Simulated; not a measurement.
## Single-point calculation of EuIr$_{2}$B$_{2}$ (part 1 of 2)

EuIr$_{2}$B$_{2}$ (Fddd, 10 atoms in the cell), computed with DFT PBEsol, scalar-relativistic, plane waves, PAW, spin-polarised.

The structure derives from an entry of the Crystallography Open Database. Figures and captions count atoms from 1; the log counts them from 0 in places.

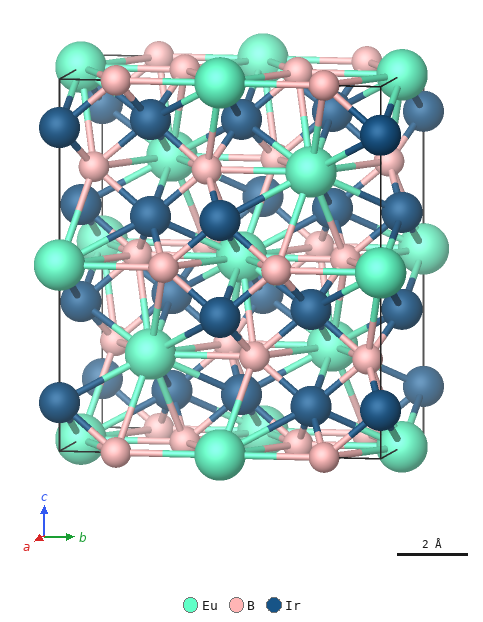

*The input geometry (ball-and-stick view of the cell 4 times as large as that of the calculation, set on its symmetry axes, seen slightly off an axis). An atom can appear more than once, as a periodic image.*

**Results in brief**

- outcome: converged
- space group (tolerance 0.01 Å): Fddd (70)
- electrons treated: 114
- free energy: −65142.5398 eV
- Fermi energy: 16.352 eV
- gap on the k-point mesh: none (metallic)
- net moment of the cell: 13.71 μB
- integrated absolute moment: 13.88 μB
- pressure: −4.89 GPa
- largest force (length of the vector): 0.085 eV/Å
- hardware: 8 threads of Arm Neoverse V1, 24 GiB of memory available, shared host
- wall time: 8.5 s (CPU time 61 s)
- peak memory: 1.1 GiB

**Notes**

The electronic state found may not be the lowest one. Spin–orbit coupling is left out, which matters for Ir.

**Input**
```yaml
crystal:
  lattice:
    - [0.0, 4.6870198, 5.35372742]
    - [3.01698995, 0.0, 5.35372742]
    - [3.01698995, 4.6870198, 0.0]
  atoms:
    - { symbol: Eu, position: [0.5, 0.5, 0.5], spin: 7.0 }
    - { symbol: Eu, position: [0.75, 0.75, 0.75], spin: 7.0 }
    - { symbol: B, position: [0.824, 0.176, 0.824] }
    - { symbol: B, position: [0.176, 0.824, 0.176] }
    - { symbol: B, position: [0.426, 0.074, 0.426] }
    - { symbol: B, position: [0.074, 0.426, 0.074] }
    - { symbol: Ir, position: [0.86975, 0.86975, 0.13025] }
    - { symbol: Ir, position: [0.13025, 0.13025, 0.86975] }
    - { symbol: Ir, position: [0.38025, 0.38025, 0.11975] }
    - { symbol: Ir, position: [0.11975, 0.11975, 0.38025] }
basis:
  ecutwfc: 420
kpoints:
  mp_grid: { grid: [4, 4, 4] }
hamiltonian:
  xc: pbesol
scf:
  occupations: { method: gaussian, width: 0.1 }
  lower_state_search: "off"
output:
  forces: true
  stress: true
  eigenvalues: true
  populations: true
  hubbard: { sites: [{ species: Eu, l: f }] }
magnetization:
  spin_polarized: true
```

Launched with:
```bash
dft run input.yaml --threads 8 --pin off --max-ram 14336MiB --backend cpu --events-out ev --progress --plain --runs-dir out
```

**Output**
```
Eu: projections on atomic orbitals take those of the free atom [Kr 4d10] 4f7 5s2 5p6 5d0 6s2, of charge +0.00 (hamiltonian.pseudopotentials.projection_atoms); the dataset's partial waves leave at most 1.0e-3 of an orbital's norm unspanned inside its sphere
Engine: dft, aarch64-unknown-linux-gnu
Pseudopotentials: kind: paw
Pseudopotential: Eu, paw, valence charge 17, recommended cutoff 420 eV (normal), Eu.paw
Pseudopotential: B, paw, valence charge 3, recommended cutoff 420 eV (normal), B.paw
Pseudopotential: Ir, paw, valence charge 17, recommended cutoff 420 eV (normal), Ir.paw
Functional definition: PBEsol
  exchange = pbesol_x
  correlation = pbesol_c
Crystal: 10 atoms, lattice volume = 151.411 Å³
Basis set: ecut = 420 eV, 2961 PW (Γ), exchange–correlation on 96×90×80 points (8 copies of the dense FFT grid, shifted against one another)
Bands: 77, of which v1, the nominal top of the filled ones, is band 57 counted from 1 (56 counted from 0)
Symmetry: 8 space group operations
Space group: Fddd (ITA 70), of the structure as read, at distance tolerance 5.3e-5 Å
Magnetic group: BNS 70.527 (UNI 625), of the structure as read, at distance tolerance 5.3e-5 Å
k-points: 18 of 64
Non-local potential: Eu, projectors of the file, l = 0: 3, l = 1: 2, l = 2: 2, l = 3: 3
Non-local potential: B, projectors of the file, l = 0: 2, l = 1: 2, l = 2: 1
Non-local potential: Ir, projectors of the file, l = 0: 3, l = 1: 2, l = 2: 2, l = 3: 1
PAW form: soft (Blöchl's): semilocal exchange-correlation on the pseudo side does not see the compensation charge
PAW frozen core: Eu, regenerated for the run's functional, and the local potential with it (the file was generated under x = pbe(κ = 0.804, μ = 0.2195149727645171), c = pbe(β = 0.06672455060314922))
PAW frozen core: B, regenerated for the run's functional, and the local potential with it (the file was generated under x = pbe(κ = 0.804, μ = 0.2195149727645171), c = pbe(β = 0.06672455060314922))
PAW frozen core: Ir, regenerated for the run's functional, and the local potential with it (the file was generated under x = pbe(κ = 0.804, μ = 0.2195149727645171), c = pbe(β = 0.06672455060314922))
PAW one-centre angular grid: Eu, 590 points (default); XC on 64 Gauss nodes
PAW one-centre angular grid: B, 110 points (default); XC on 64 Gauss nodes
PAW one-centre angular grid: Ir, 590 points (default); XC on 64 Gauss nodes
Initial density: superposition of atomic densities (chi_scale 0.1, normalization cell)
Starting moments: Σ|m| = 14 μB on 2 of 10 sites
Initial wavefunctions: pseudopotential atomic-orbital guess
Functional: x = pbesol(κ = 0.804, μ = 0.12345679012345678), c = pbesol(β = 0.046)
SCF iter   1: F=—  HF=-65139.676406 eV  |F-HF|=—  |Δ(HF+E_count)|=         —  Δρ=2.20e-1 (↑2.20e-1 ↓1.79e-1)  dr2=8.09e0  dr2_m=5.37e1  M=14.023 μB ∫|m|=14.488 μB  β_m=1.00  ethr=3.10e-3  ⟨swp⟩=6.0  Hψ=9568  notcnv=0  defer=4
preconditioner: auto → Kerker (q_TF=auto, 2.602 Å⁻¹)  [metal: Δε(μ)=0.109 eV  Ē_g=8.822 eV  σ=0.100 eV  W_gap=0.45  n_scr=44 (ndim 8)  ℏωp=26.7 eV  f_vac=0.000  D(μ)=2.20/eV (n_scr^D=12)]
spin=Collinear: Kerker preconditioning applied to the charge; magnetization (m = ρ↑ − ρ↓) channel mixes plain (no charge-response kernel on spin).
SCF iter   2: F=—  HF=-65126.761939 eV  |F-HF|=—  |Δ(HF+E_count)|=    1.29e1  Δρ=4.10e-2 (↑4.10e-2 ↓2.42e-2)  dr2=8.67e0  dr2_m=2.19e-1  M=12.855 μB ∫|m|=13.028 μB  β_m=0.30  ethr=3.10e-3  ⟨swp⟩=3.0  Hψ=6065  notcnv=0  defer=288
SCF iter   3: F=—  HF=-65134.510366 eV  |F-HF|=—  |Δ(HF+E_count)|=    7.75e0  Δρ=6.14e-2 (↑6.14e-2 ↓1.74e-2)  dr2=4.41e0  dr2_m=1.57e0  M=13.975 μB ∫|m|=14.303 μB  β_m=1.00  ethr=3.10e-3  ⟨swp⟩=2.8  Hψ=5453  notcnv=0  defer=271
SCF iter   4: F=—  HF=-65137.847134 eV  |F-HF|=—  |Δ(HF+E_count)|=    3.34e0  Δρ=1.40e-2 (↑1.40e-2 ↓7.87e-3)  dr2=6.30e-1  dr2_m=4.34e-2  M=13.742 μB ∫|m|=13.920 μB  β_m=1.00  ethr=3.10e-3  ⟨swp⟩=2.8  Hψ=5624  notcnv=0  defer=284
SCF iter   5: F=—  HF=-65140.401552 eV  |F-HF|=—  |Δ(HF+E_count)|=    2.55e0  Δρ=3.30e-2 (↑3.30e-2 ↓3.94e-3)  dr2=1.63e0  dr2_m=4.24e-1  M=13.200 μB ∫|m|=13.359 μB  β_m=0.30  ethr=5.52e-4  ⟨swp⟩=3.8  Hψ=4972  notcnv=0  defer=285
SCF iter   6: F=—  HF=-65141.449818 eV  |F-HF|=—  |Δ(HF+E_count)|=    1.05e0  Δρ=1.34e-2 (↑1.34e-2 ↓2.78e-3)  dr2=2.80e-1  dr2_m=6.78e-2  M=13.796 μB ∫|m|=14.000 μB  β_m=1.00  ethr=5.52e-4  ⟨swp⟩=2.2  Hψ=4454  notcnv=0  defer=292
SCF iter   7: F=—  HF=-65142.000402 eV  |F-HF|=—  |Δ(HF+E_count)|=   5.51e-1  Δρ=9.18e-3 (↑9.18e-3 ↓1.57e-3)  dr2=1.06e-1  dr2_m=3.66e-2  M=13.594 μB ∫|m|=13.754 μB  β_m=0.30  ethr=2.46e-4  ⟨swp⟩=3.1  Hψ=4744  notcnv=0  defer=291
SCF iter   8: F=—  HF=-65142.272456 eV  |F-HF|=—  |Δ(HF+E_count)|=   2.72e-1  Δρ=5.47e-3 (↑5.47e-3 ↓8.30e-4)  dr2=4.70e-2  dr2_m=1.03e-2  M=13.636 μB ∫|m|=13.797 μB  β_m=1.00  ethr=9.30e-5  ⟨swp⟩=1.9  Hψ=3184  notcnv=0  defer=291
SCF iter   9: F=—  HF=-65142.434641 eV  |F-HF|=—  |Δ(HF+E_count)|=   1.62e-1  Δρ=3.96e-3 (↑3.96e-3 ↓1.80e-3)  dr2=7.89e-3  dr2_m=1.14e-2  M=13.727 μB ∫|m|=13.904 μB  β_m=1.00  ethr=4.12e-5  ⟨swp⟩=2.2  Hψ=4361  notcnv=0  defer=291
SCF iter  10: F=—  HF=-65142.475905 eV  |F-HF|=—  |Δ(HF+E_count)|=   4.13e-2  Δρ=1.17e-3 (↑1.17e-3 ↓3.41e-4)  dr2=2.86e-3  dr2_m=3.48e-4  M=13.717 μB ∫|m|=13.893 μB  β_m=1.00  ethr=6.92e-6  ⟨swp⟩=2.0  Hψ=3648  notcnv=0  defer=291
SCF iter  11: F=—  HF=-65142.509507 eV  |F-HF|=—  |Δ(HF+E_count)|=   3.36e-2  Δρ=3.42e-4 (↑3.42e-4 ↓2.73e-4)  dr2=3.41e-4  dr2_m=4.19e-5  M=13.709 μB ∫|m|=13.882 μB  β_m=0.30  ethr=2.51e-6  ⟨swp⟩=2.1  Hψ=3755  notcnv=0  defer=291
Mixer restart at iter 11: flushing history
spin-set hold released at iteration 11 (site moments contracting): the magnetisation degrees of freedom join the quasi-Newton model from the next iteration; the mixer history was flushed
SCF iter  12: F=—  HF=-65142.524412 eV  |F-HF|=—  |Δ(HF+E_count)|=   1.49e-2  Δρ=2.94e-4 (↑2.38e-4 ↓2.94e-4)  dr2=1.61e-5  dr2_m=9.37e-5  M=13.705 μB ∫|m|=13.877 μB  β_m=0.60  ethr=2.99e-7  ⟨swp⟩=2.1  Hψ=3760  notcnv=0  defer=298
SCF iter  13: F=—  HF=-65142.540619 eV  |F-HF|=—  |Δ(HF+E_count)|=   1.62e-2  Δρ=2.73e-3 (↑2.73e-3 ↓2.55e-4)  dr2=1.31e-2  dr2_m=2.29e-3  M=13.734 μB ∫|m|=13.913 μB  β_m=0.60  ethr=1.41e-8  ⟨swp⟩=3.4  Hψ=5891  notcnv=0  defer=298
SCF iter  14: F=—  HF=-65142.539855 eV  |F-HF|=—  |Δ(HF+E_count)|=   7.65e-4  Δρ=7.32e-4 (↑7.32e-4 ↓1.44e-4)  dr2=5.45e-4  dr2_m=2.60e-4  M=13.700 μB ∫|m|=13.870 μB  β_m=0.80  ethr=1.41e-8  ⟨swp⟩=3.2  Hψ=5787  notcnv=0  defer=298
SCF iter  15: F=—  HF=-65142.539859 eV  |F-HF|=—  |Δ(HF+E_count)|=   4.46e-6  Δρ=5.06e-4 (↑5.06e-4 ↓4.33e-5)  dr2=3.49e-4  dr2_m=1.00e-4  M=13.701 μB ∫|m|=13.871 μB  β_m=0.90  ethr=1.41e-8  ⟨swp⟩=2.0  Hψ=3623  notcnv=0  defer=298
SCF iter  16: F=—  HF=-65142.539840 eV  |F-HF|=—  |Δ(HF+E_count)|=   1.93e-5  Δρ=6.82e-5 (↑6.82e-5 ↓3.82e-6)  dr2=7.81e-6  dr2_m=1.52e-6  M=13.705 μB ∫|m|=13.876 μB  β_m=0.68  ethr=1.41e-8  ⟨swp⟩=2.0  Hψ=3763  notcnv=0  defer=298
SCF iter  17: F=—  HF=-65142.539839 eV  |F-HF|=—  |Δ(HF+E_count)|=   3.75e-7  Δρ=1.29e-5 (↑1.29e-5 ↓2.10e-6)  dr2=2.64e-7  dr2_m=5.88e-8  M=13.706 μB ∫|m|=13.877 μB  β_m=0.84  ethr=6.85e-9  ⟨swp⟩=1.6  Hψ=2556  notcnv=0  defer=298
SCF iter  18: F=-65142.539839 eV  HF=-65142.539839 eV  |F-HF|=1.66e-8  |Δ(HF+E_count)|=   6.04e-9  Δρ=2.36e-6 (↑2.36e-6 ↓1.24e-6)  dr2=2.27e-8  dr2_m=1.12e-9  M=13.706 μB ∫|m|=13.877 μB  ethr=8.77e-11  ⟨swp⟩=11.8  Hψ=12806  notcnv=0
SCF 1 converged in 18 iterations: F = -65142.539839 eV  dr2 = 2.27e-8
  greatest PAW one-centre occupation: 1.000 electrons in one spin orbital (limit 2), on the Eu atom at site 1 (counted from 0), in its partial waves of l = 0
```

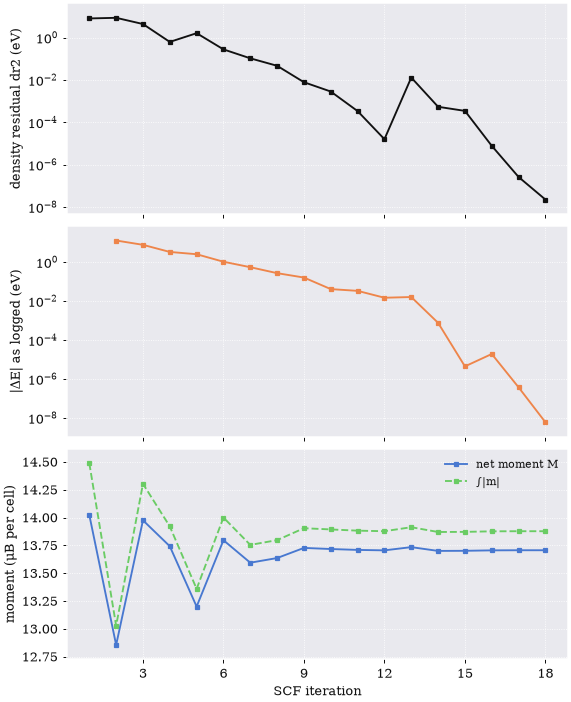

*Convergence of the self-consistent field: density residual dr2, size of the energy change and magnetic moment against the SCF iteration.*

The residual falls unevenly and jumps up by a factor of two or more 2 times on the way down. The net moment goes from 14.0 to 13.7 μB per cell.

```
SCF converged after 18 iterations
Magnetization: 13.7063 μB (63.8532 up, 50.1468 down)
Absolute magnetization: 13.8817 μB (∫|ρ↑−ρ↓|, with the PAW one-centre terms)
Spin contamination: 0.1112 ħ² per cell (⟨S²⟩ above its minimum at these occupations)
Per-site moments (μB) at R_I (Å): [(6.640416613257966, 1.25284039254), (6.640416613257965, 1.25284039254), (-0.00569209639556794, 0.8653488888401084), (-0.005692096395568354, 0.8653488888401084), (-0.0056920963955679775, 0.8653488888401083), (-0.005692096395567934, 0.8653488888401083), (-0.003885964860834772, 0.8653488888401083), (-0.0038859648608351263, 0.8653488888401083), (-0.003885964860834813, 0.8653488888401084), (-0.0038859648608346397, 0.8653488888401084)]
Free energy (F): -65142.539839 eV
Harris-Foulkes:  -65142.539839 eV  (|F-HF|=1.66e-8)
Internal energy: -65142.516280 eV  (E = F + TS)
E sigma→0 (E₀):  -65142.528060 eV
Entropy (-TS):   -0.023559 eV (-2.356 meV/atom)
Fermi energy:    16.351505 eV
--- Per-component energies (eV) ---
  E_band       = -679.978762
  E_kinetic    = 3390.657218
  E_local      = -10103.570286  (includes V_loc(G=0)·N_el)
  E_nonlocal   = 1283.961028
  E_hartree    = 3946.870788
  E_xc         = -1549.936860
  E_vxc        = -1761.245832  (∫ρ·V_xc dr)
  E_paw        = -49221.591133  (= ΣΔE_a)
  E_vpaw       = -1383.523653  (= ΣTr[D̂ρ^β])
  E_aug_tail   = 0.000209  (compensation charges beyond the density's cutoff)
  E_ewald      = -12891.200889
  E_core_change = 2.293645  (= ΣΔE_core)
  E_smearing   = -0.023559  (= −TS)
  E_closure    = 0.000000  (closes the sum)
  Σ components = -65142.539839   (vs F -65142.539839, Δ=0.00e0)
```
